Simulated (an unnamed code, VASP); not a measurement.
# InSb: VASP beside the unnamed code

Aim: how closely do two programs agree when they are given the same cell, functional and k mesh? The cell is taken from a series of VASP runs on this material, whose earlier steps may have relaxed, scaled or displaced it; both programs get it as it stands. Valence electrons are named where the data sets of a main pair hold unlike numbers.

Method: plane waves, with VASP 6.6.1 beside it; band structure at r2SCAN with rVV10 and single point at r2SCAN with rVV10, in the unnamed code.

### 1. The structure

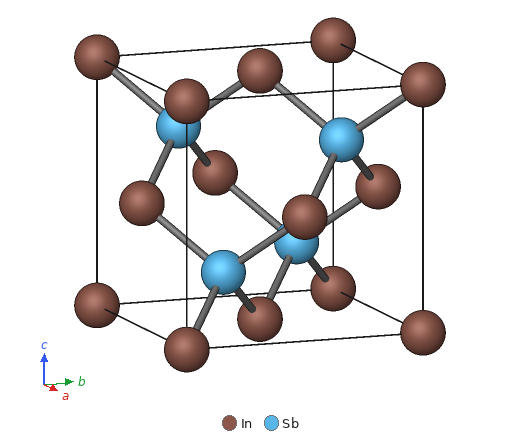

The cell as given, slightly off an axis (indium brown, antimony blue). This picture shows the conventional cell, with its axes. Bonds to atoms that aren't drawn are left out. Some periodic images of atoms are drawn too.

### 2. The unnamed code: band structure, r2SCAN with rVV10

The unnamed code runs on its default PAW (the set named soft_2) files.

The same path points are solved in both programs, so levels can be compared one by one.

input.yaml

```yaml
crystal:
  lattice:
    - [0.0, 3.2616514896, 3.2616514896]
    - [3.2616514896, 0.0, 3.2616514896]
    - [3.2616514896, 3.2616514896, 0.0]
  atoms:
    - { symbol: In, position: [0.0, 0.0, 0.0] }
    - { symbol: Sb, position: [0.25, 0.25, 0.25] }
hamiltonian:
  xc: r2scan
  pseudopotentials: { kind: paw }
  dispersion: rvv10
kpoints:
  mp_grid: { grid: [6, 6, 6] }
  band_path:
    path:
      - [0.0, 0.0, 0.0]
      - [0.16667, 0.0, 0.16667]
      - [0.33333, 0.0, 0.33333]
      - [0.5, 0.0, 0.5]
      - [0.5, 0.08333, 0.58333]
      - [0.5, 0.18333, 0.68333]
      - [0.5, 0.25, 0.75]
      - [0.45, 0.3, 0.75]
      - [0.40833, 0.34167, 0.75]
      - [0.35, 0.35, 0.7]
      - [0.225, 0.225, 0.45]
      - [0.075, 0.075, 0.15]
      - [0.03333, 0.03333, 0.03333]
      - [0.23333, 0.23333, 0.23333]
      - [0.4, 0.4, 0.4]
      - [0.51667, 0.46667, 0.51667]
      - [0.55833, 0.38333, 0.55833]
      - [0.60833, 0.28333, 0.60833]
      - [0.60833, 0.25, 0.64167]
      - [0.55833, 0.25, 0.69167]
      - [0.51667, 0.25, 0.73333]
      - [0.5, 0.3, 0.7]
      - [0.5, 0.38333, 0.61667]
      - [0.5, 0.48333, 0.51667]
      - [0.475, 0.475, 0.55]
      - [0.425, 0.425, 0.65]
      - [0.38333, 0.38333, 0.73333]
      - [0.59167, 0.18333, 0.59167]
      - [0.55, 0.1, 0.55]
      - [0.5, 0.0, 0.5]
    npoints: 1
scf:
  occupations: { method: gaussian, width: 0.05 }
  n_extra_bands: 7
output:
  forces: true
  stress: true
  eigenvalues: true
```

Run with:

```
> dft run input.yaml --threads 2 --pin off --max-ram 4608MiB --backend cpu --events-out ev --progress --plain --runs-dir out
```

Numbers of over 12 decimals in the logs are rounded to 6 here.

Output:

```text
scf.n_extra_bands = 7 over 14 filled bands (N_el = 28.0): the run solves 21 bands
Engine: dft, aarch64-unknown-linux-gnu
Pseudopotentials: kind: paw
Pseudopotential: In, paw, valence charge 13, recommended cutoff 500 eV (meta_gga), In.paw
Pseudopotential: Sb, paw, valence charge 15, recommended cutoff 500 eV (meta_gga), Sb.paw
Functional definition: r2SCAN+rVV10
  parameter k0 = 0.174
  parameter k1 = 0.065
  parameter a1 = 4.9479
  exchange = r2scan_x(k0 = k0, k1 = k1, a1 = a1)
  correlation = r2scan_c + rvv10(11.95, 0.0093)
Crystal: 2 atoms, lattice volume = 69.397 Å³
Basis set: ecut = 500 eV, 1807 PW (Γ), exchange–correlation on 160×160×160 points (64 copies of the dense FFT grid, shifted against one another)
Bands: 21, of which v1, the nominal top of the filled ones, is band 14 counted from 1 (13 counted from 0)
Symmetry: 24 space group operations
Space group: F-43m (ITA 216), of the structure as read, at distance tolerance 4.1e-5 Å
k-points: 16 of 216 (time reversal used)
Non-local potential: In, projectors of the file, l = 0: 2, l = 1: 2, l = 2: 2, l = 3: 2
Non-local potential: Sb, projectors of the file, l = 0: 2, l = 1: 2, l = 2: 2, l = 3: 2
PAW form: soft (Blöchl's): semilocal exchange-correlation on the pseudo side does not see the compensation charge
rVV10 density: all electrons in the spheres
PAW frozen core: In, regenerated for the run's functional (the file was generated under x = pbe(κ = 0.804, μ = 0.219515), c = pbe(β = 0.066725))
PAW frozen core: Sb, regenerated for the run's functional (the file was generated under x = pbe(κ = 0.804, μ = 0.219515), c = pbe(β = 0.066725))
PAW one-centre angular grid: In, 590 points (default); XC on 289 of its mesh's 2783 points in the sphere
PAW one-centre angular grid: Sb, 590 points (default); XC on 160 Gauss nodes
Initial density: superposition of atomic densities (neutral atoms: chi_scale 0, normalization atom), corrected by the library's trained network
Initial wavefunctions: pseudopotential atomic-orbital guess
Functional: x = r2scan, c = r2scan + rvv10(b = 11.95, C = 0.0093); τ floored in thin density (d = 2e-4 eV/Å³)
SCF iter   1: F=—  HF=-12107.494829 eV  |F-HF|=—  |Δ(HF+E_count)|=         —  Δρ=5.98e-3  dr2=1.63e-2  dr2_τ=6.44e-3  ethr=1.77e-3  ⟨swp⟩=6.3  Hψ=1867  notcnv=0  defer=8
preconditioner: auto → Kerker (q_TF=auto, 2.345 Å⁻¹)  [metal: Δε(μ)=0.040 eV  Ē_g=16.728 eV  σ=0.050 eV  W_gap=0.39  n_scr=14 (ndim 8)  ℏωp=18.9 eV  f_vac=0.118  D(μ)=0.29/eV (n_scr^D=0)]
SCF iter   2: F=—  HF=-12107.501555 eV  |F-HF|=—  |Δ(HF+E_count)|=   6.73e-3  Δρ=2.88e-3  dr2=4.71e-3  dr2_τ=8.17e-5  ethr=5.81e-5  ⟨swp⟩=2.1  Hψ=679  notcnv=0  defer=39
preconditioner: auto → none  [insulator: Δε(μ)=0.080 eV  Ē_g=16.658 eV  σ=0.050 eV  W_gap=0.71  n_scr=14 (ndim 8)  ℏωp=18.9 eV  f_vac=0.116  D(μ)=0.18/eV (n_scr^D=0)  ε∞_Penn≈2.3]
SCF iter   3: F=—  HF=-12107.501142 eV  |F-HF|=—  |Δ(HF+E_count)|=   4.13e-4  Δρ=8.64e-4  dr2=3.15e-4  dr2_τ=3.39e-6  ethr=1.68e-5  ⟨swp⟩=2.0  Hψ=412  notcnv=0  defer=39
SCF iter   4: F=—  HF=-12107.501081 eV  |F-HF|=—  |Δ(HF+E_count)|=   6.05e-5  Δρ=1.08e-4  dr2=1.34e-5  dr2_τ=2.54e-7  ethr=1.13e-6  ⟨swp⟩=2.9  Hψ=521  notcnv=0  defer=39
SCF iter   5: F=—  HF=-12107.501087 eV  |F-HF|=—  |Δ(HF+E_count)|=   5.30e-6  Δρ=5.80e-5  dr2=1.89e-6  dr2_τ=5.67e-8  ethr=4.79e-8  ⟨swp⟩=2.0  Hψ=442  notcnv=0  defer=39
SCF iter   6: F=—  HF=-12107.501088 eV  |F-HF|=—  |Δ(HF+E_count)|=   9.73e-7  Δρ=1.76e-5  dr2=1.17e-7  dr2_τ=4.54e-9  ethr=6.74e-9  ⟨swp⟩=3.0  Hψ=522  notcnv=0  defer=39
SCF iter   7: F=-12107.501088 eV  HF=-12107.501088 eV  |F-HF|=7.77e-10  |Δ(HF+E_count)|=   1.31e-8  Δρ=3.22e-6  dr2=5.48e-9  dr2_τ=1.68e-10  ethr=3.57e-10  ⟨swp⟩=9.8  Hψ=1900  notcnv=0
SCF 1 converged in 7 iterations: F = -12107.501088 eV  dr2 = 5.48e-9
  greatest PAW one-centre occupation: 0.993 electrons in one spin orbital (limit 2), on the Sb atom at site 1 (counted from 0), in its partial waves of l = 2
NSCF: frozen V_eff on 30 k-points
SCF converged after 7 iterations
Free energy (F): -12107.501088 eV
Harris-Foulkes:  -12107.501088 eV  (|F-HF|=7.77e-10)
Internal energy: -12107.500931 eV  (E = F + TS)
E sigma→0 (E₀):  -12107.501009 eV
Entropy (-TS):   -0.000157 eV (-0.078 meV/atom)
Fermi energy:    6.981361 eV
--- Per-component energies (eV) ---
  E_band       = -285.477443
  E_kinetic    = 449.189006
  E_local      = -3228.065565  (includes V_loc(G=0)·N_el)
  E_nonlocal   = 731.390284
  E_hartree    = 1389.117019
  E_xc         = -323.754515
  E_vxc        = -208.088803  (∫ρ·V_xc dr)
  E_paw        = -8787.880694  (= ΣΔE_a)
  E_vpaw       = -822.475851  (= ΣTr[D̂ρ^β])
  E_aug_tail   = 0.000007  (compensation charges beyond the density's cutoff)
  E_vtau       = 14.338175  (kinetic-family band-sum trace: ∫τ·v_τ [+ j·A + Jᵃ·Aᵃ] dr)
  E_ewald      = -2338.968056
  E_core_change = 1.471583  (= ΣΔE_core)
  E_smearing   = -0.000157  (= −TS)
  E_closure    = 0.000000  (closes the sum)
  Σ components = -12107.501088   (vs F -12107.501088, Δ=0.00e0)
--- Forces (eV/Å), atoms counted from 1 ---
  atom   1  In     0.00000000    -0.00000000    -0.00000000
  atom   2  Sb    -0.00000000     0.00000000    -0.00000000
  max |Σ_I F_I| component: 9.25e-17 eV/Å
--- Stress (GPa, compression-positive) ---
       -0.051875       0.000000      -0.000000
       -0.000000      -0.051875       0.000000
       -0.000000       0.000000      -0.051875
  P = ⅓ Tr σ = -0.0519 GPa (-0.519 kbar)
--- Band table (eV; the first three rows and the last of 16) ---
  k-point 0: bands = [... 10 lower, -4.0690, 6.9204, 6.9204, 6.9204, 7.0217, 10.1334, 10.1334, 10.1334, ... 3 higher]
  k-point 1: bands = [... 10 lower, -3.8129, 4.5003, 6.5857, 6.5857, 8.1360, 10.5954, 10.5954, 10.9071, ... 3 higher]
  k-point 2: bands = [... 10 lower, -3.1515, 2.2712, 6.0985, 6.0985, 7.8556, 11.0071, 11.0071, 13.0256, ... 3 higher]
  k-point 15: bands = [... 10 lower, -2.0190, 1.0329, 4.1583, 4.2669, 9.8278, 9.8835, 12.9631, 13.1876, ... 3 higher]
```

Wall time 8.3 s (2 threads of Arm Neoverse V1, shared host); peak memory 0.62 GiB; 16 s of CPU time.

The column dr2 measures how far the density is from self-consistency, as an energy; F and HF (Harris–Foulkes) agree once it is small.

### 3. VASP: band structure, r2SCAN with rVV10

The same cell, functional, mesh and smearing now go to VASP, with its own data sets.

Lines of VASP's logs that name or quote its potential files are left out.

INCAR

```
SYSTEM = InSb
PREC = Accurate
ENCUT = 400
EDIFF = 1E-06
NELM = 100
ISMEAR = 0
SIGMA = 0.05
LREAL = .FALSE.
ALGO = Normal
METAGGA = R2SCAN
LUSE_VDW = .TRUE.
IVDW_NL = 2
BPARAM = 11.95
CPARAM = 0.0093
LASPH = .TRUE.
NBANDS = 21
LORBIT = 11
LWAVE = .FALSE.
LCHARG = .FALSE.
KPAR = 2
```

POSCAR

```
InSb
1.0
    0.0000000000      3.2616514896      3.2616514896
    3.2616514896      0.0000000000      3.2616514896
    3.2616514896      3.2616514896      0.0000000000
In Sb
1 1
Direct
    0.0000000000      0.0000000000      0.0000000000
    0.2500000000      0.2500000000      0.2500000000
```

KPOINTS

```
Automatic mesh
0
Gamma
6 6 6
0 0 0
```

KPOINTS_OPT

```
Line mode
16
Line-mode
Reciprocal
  0.00000000   0.00000000   0.00000000 GAMMA
  0.50000000   0.00000000   0.50000000 X

  0.50000000   0.00000000   0.50000000 X
  0.50000000   0.25000000   0.75000000 W

  0.50000000   0.25000000   0.75000000 W
  0.37500000   0.37500000   0.75000000 K

  0.37500000   0.37500000   0.75000000 K
  0.00000000   0.00000000   0.00000000 GAMMA

  0.00000000   0.00000000   0.00000000 GAMMA
  0.50000000   0.50000000   0.50000000 L

  0.50000000   0.50000000   0.50000000 L
  0.62500000   0.25000000   0.62500000 U

  0.62500000   0.25000000   0.62500000 U
  0.50000000   0.25000000   0.75000000 W

  0.50000000   0.25000000   0.75000000 W
  0.50000000   0.50000000   0.50000000 L

  0.50000000   0.50000000   0.50000000 L
  0.37500000   0.37500000   0.75000000 K

  0.62500000   0.25000000   0.62500000 U
  0.50000000   0.00000000   0.50000000 X
```

The projector-augmented-wave data sets are In_d and Sb (PBE family, release 64).

Run with:

```
> mpirun -np 2 vasp_std
```

Output:

```text
[banner, memory and clock lines left out]
running    2 mpi-ranks, on    1 nodes
 distrk:  each k-point on    1 cores,    2 groups
 distr:  one band on    1 cores,    1 groups

 POSCAR found type information on POSCAR InSb
 POSCAR found :  2 types and       2 ions
|                                                                             |
|               ----> ADVICE to this user running VASP <----                  |
|                                                                             |
|     You have switched on vdW-DFT.                                           |
|     This routine was written and supplied by Jiri Klimes. We recommend      |
|     that you carefully read and cite the following publications:            |
|       J. Klimes, D.R. Bowler, A. Michelides                                 |
|          J. Phys.: Cond Matt. 22 022201 (2010)                              |
|       J. Klimes, D.R. Bowler, A. Michelides                                 |
|          Phys. Rev. B. 83, 195131 (2011)                                    |
|     and references therein.                                                 |
|                                                                             |

|                                                                             |
|               ----> ADVICE to this user running VASP <----                  |
|                                                                             |
|     You enforced a specific xc type in the INCAR file but a different       |
|     [... a line on the potential file left out ...]
|     I HOPE YOU KNOW WHAT YOU ARE DOING!                                     |
|                                                                             |

 LDA part: xc-table for (None), standard interpolation
 POSCAR, INCAR and KPOINTS ok, starting setup
 FFT: planning ... GRIDC
 FFT: planning ... GRID_SOFT
 FFT: planning ... GRID
 WAVECAR not read
 entering main loop
       N       E                     dE             d eps       ncg     rms          rms(c)
Total rVV10 correction in eV:      0.5756418    23.4983124
Total rVV10 correction in eV:      0.5756418    23.4983124
DAV:   1     0.757125980392E+02    0.75713E+02   -0.64830E+03   677   0.706E+02
DAV:   2    -0.419207415885E+02   -0.11763E+03   -0.11236E+03   726   0.224E+02
DAV:   3    -0.509683052513E+02   -0.90476E+01   -0.89862E+01   837   0.654E+01
DAV:   4    -0.512384153503E+02   -0.27011E+00   -0.26998E+00   846   0.117E+01
DAV:   5    -0.512518916222E+02   -0.13476E-01   -0.13475E-01   972   0.218E+00    0.536E+00
Total rVV10 correction in eV:      0.5788529    23.4983133
Total rVV10 correction in eV:      0.5788529    23.4983133
DAV:   6    -0.481528044880E+02    0.30991E+01   -0.11836E+00   845   0.158E+01    0.277E+00
Total rVV10 correction in eV:      0.5852441    23.4983133
Total rVV10 correction in eV:      0.5852441    23.4983133
DAV:   7    -0.481433904809E+02    0.94140E-02   -0.59050E-02   762   0.186E+00    0.162E+00
Total rVV10 correction in eV:      0.5927423    23.4983133
Total rVV10 correction in eV:      0.5927423    23.4983133
DAV:   8    -0.481493563908E+02   -0.59659E-02   -0.22708E-02   770   0.932E-01    0.511E-01
Total rVV10 correction in eV:      0.5940956    23.4983133
Total rVV10 correction in eV:      0.5940956    23.4983133
DAV:   9    -0.481493106059E+02    0.45785E-04   -0.20385E-03   825   0.427E-01    0.171E-01
Total rVV10 correction in eV:      0.5939766    23.4983133
Total rVV10 correction in eV:      0.5939766    23.4983133
DAV:  10    -0.481492476012E+02    0.63005E-04   -0.48998E-04   785   0.172E-01    0.373E-02
Total rVV10 correction in eV:      0.5941086    23.4983133
Total rVV10 correction in eV:      0.5941086    23.4983133
DAV:  11    -0.481492428451E+02    0.47561E-05   -0.82790E-05   900   0.949E-02    0.613E-02
Total rVV10 correction in eV:      0.5941737    23.4983133
Total rVV10 correction in eV:      0.5941737    23.4983133
DAV:  12    -0.481492446971E+02   -0.18520E-05   -0.38795E-06   927   0.112E-02    0.500E-02
Total rVV10 correction in eV:      0.5941895    23.4983133
Total rVV10 correction in eV:      0.5941895    23.4983133
DAV:  13    -0.481492400024E+02    0.46946E-05   -0.48187E-06   896   0.304E-02    0.149E-02
Total rVV10 correction in eV:      0.5941738    23.4983133
Total rVV10 correction in eV:      0.5941738    23.4983133
DAV:  14    -0.481492401165E+02   -0.11407E-06   -0.21506E-07   436   0.499E-03
Total rVV10 correction in eV:      0.5941750    23.4983133
Total rVV10 correction in eV:      0.5941750    23.4983133
Total rVV10 correction in eV:      0.5941748    23.4983133
Total rVV10 correction in eV:      0.5941748    23.4983133
   1 F= -.48149240E+02 E0= -.48149161E+02  d E =-.157694E-03
 Start KPOINTS_OPT (optional k-point list driver)
k-point batch [1-16\160]
       N       E                     dE             ncg
DAV:   1     0.547073070443E+03   -0.35484E+04      680
DAV:   2    -0.140046828267E+04   -0.19475E+04      715
DAV:   3    -0.155986661244E+04   -0.15940E+03      784
DAV:   4    -0.156478074343E+04   -0.49141E+01      819
DAV:   5    -0.156508559013E+04   -0.30485E+00     1043
DAV:   6    -0.156508972600E+04   -0.41359E-02      855
DAV:   7    -0.156508994521E+04   -0.21922E-03     1062
DAV:   8    -0.156508994718E+04   -0.19652E-05      721
DAV:   9    -0.156508994727E+04   -0.90921E-07      559
[...]
k-point batch [145-160\160]
       N       E                     dE             ncg
DAV:   1     0.335085357427E+03   -0.75669E+04      677
DAV:   2    -0.152448655461E+04   -0.18596E+04      687
DAV:   3    -0.167669409238E+04   -0.15221E+03      872
DAV:   4    -0.168105456126E+04   -0.43605E+01      850
DAV:   5    -0.168129881402E+04   -0.24425E+00      979
DAV:   6    -0.168130414791E+04   -0.53339E-02      866
DAV:   7    -0.168130432937E+04   -0.18146E-03     1022
DAV:   8    -0.168130433117E+04   -0.18021E-05      752
DAV:   9    -0.168130433128E+04   -0.11192E-06      534
```

OUTCAR, selected parts (step 3):

```text
ion  position               nearest neighbor table
   1  0.000  0.000  0.000-   2 2.82   2 2.82   2 2.82   2 2.82
   2  0.250  0.250  0.250-   1 2.82   1 2.82   1 2.82   1 2.82

  LATTYP: Found a face centered cubic cell.
 ALAT       =     6.5233029792

 Subroutine GETGRP returns: Found 24 space group operations
 (whereof 24 operations were pure point group operations)

The static configuration has the point symmetry T_d .

 Found     16 irreducible k-points:

   k-points           NKPTS =     16   k-points in BZ     NKDIM =     16   number of bands    NBANDS=     21

   dimension x,y,z NGX =    30 NGY =   30 NGZ =   30
   dimension x,y,z NGXF=    60 NGYF=   60 NGZF=   60

   ENCUT  =  400.0 eV  29.40 Ry    5.42 a.u.   7.52  7.52  7.52*2*pi/ulx,y,z

   NELECT =      18.0000    total number of electrons

 k-points in reciprocal lattice and weights: Automatic mesh
   0.00000000  0.00000000  0.00000000       0.005
   0.16666667  0.00000000  0.00000000       0.037
   0.33333333  0.00000000  0.00000000       0.037
   0.50000000  0.00000000  0.00000000       0.019
   0.16666667  0.16666667  0.00000000       0.028
   0.33333333  0.16666667  0.00000000       0.111
   0.50000000  0.16666667  0.00000000       0.111
  -0.33333333  0.16666667  0.00000000       0.111
  -0.16666667  0.16666667  0.00000000       0.056
[...]
-0.33333333  0.33333333  0.16666667       0.111
  -0.33333333  0.50000000  0.16666667       0.056

 average (electrostatic) potential at core
       1-102.0465       2 -92.5215

 E-fermi :   4.7603

 k-point     1 :       0.0000    0.0000    0.0000
  band No.  band energies     occupation
    ...
      5     -10.2530      2.00000
      6      -6.2956      2.00000
      7       4.6994      1.91470
      8       4.6994      1.91464
      9       4.6994      1.91464
     10       4.8004      0.25601
     11       7.8981      0.00000
     12       7.8982      0.00000
     13       7.8982      0.00000
     14      10.7447      0.00000
    ...

 k-point     2 :       0.1667    0.0000    0.0000
  band No.  band energies     occupation
    ...
      5     -10.2533      2.00000
      6      -6.0392      2.00000
      7       2.2739      2.00000
      8       4.3628      2.00000
      9       4.3629      2.00000
     10       5.9112      0.00000
     11       8.3603      0.00000
     12       8.3604      0.00000
     13       8.6766      0.00000
     14      11.8786      0.00000
    ...

 k-point     3 :       0.3333    0.0000    0.0000
  band No.  band energies     occupation
    ...
      5     -10.2526      2.00000
      6      -5.3763      2.00000
      7       0.0393      2.00000
      8       3.8737      2.00000
      9       3.8737      2.00000
     10       5.6278      0.00000
     11       8.7705      0.00000
     12       8.7705      0.00000
     13      10.7968      0.00000
     14      11.7787      0.00000
    ...

  Total        0.0373968      0.0373968      0.0373968      0.0000000      0.0000000     -0.0000000
  in kB        0.8633805      0.8633805      0.8633805      0.0000000      0.0000000     -0.0000000
  external PRESSURE =       0.8633805 kB  Pullay stress =       0.0000000 kB

  energy-cutoff  :      400.00
  volume of cell :       69.40
      direct lattice vectors                 reciprocal lattice vectors
     0.000000000  3.261651490  3.261651490    -0.153296574  0.153296574  0.153296574
     3.261651490  0.000000000  3.261651490     0.153296574 -0.153296574  0.153296574
     3.261651490  3.261651490  0.000000000     0.153296574  0.153296574 -0.153296574

 POSITION                                       TOTAL-FORCE (eV/Angst)
 -----------------------------------------------------------------------------------
      0.00000      0.00000      0.00000         0.000000      0.000000      0.000000
      1.63083      1.63083      1.63083        -0.000000     -0.000000     -0.000000
 -----------------------------------------------------------------------------------
    total drift:                                0.000008      0.000008      0.000008

  FREE ENERGIE OF THE ION-ELECTRON SYSTEM (eV)
  ---------------------------------------------------
  free  energy   TOTEN  =       -48.1492401165 eV

  energy  without entropy=      -48.1490824230  energy(sigma->0) =      -48.14916127

 total charge
# of ion       s       p       d       tot
------------------------------------------
    1        0.854   0.735   9.863  11.451
    2        1.107   1.349   0.020   2.476
--------------------------------------------------
tot          1.961   2.083   9.883  13.927

[... 3 further parts left out ...]
```

The run ends at a pressure of 0.09 GPa.

(Part 1 of 2 ends here.)

[Lines on the potential files, build, host, timing and source positions are cut from VASP's logs without a mark.]

[Logs are printed without paths, hosts, clocks, repeated set-up lines and the standing remarks that a program may print on its own settings, such as how far it seeks lower states.]

[Hosts, paths, dates, database ids (printed as entryN), source tags and the programs' standing remarks are cut or masked in the printed files.]
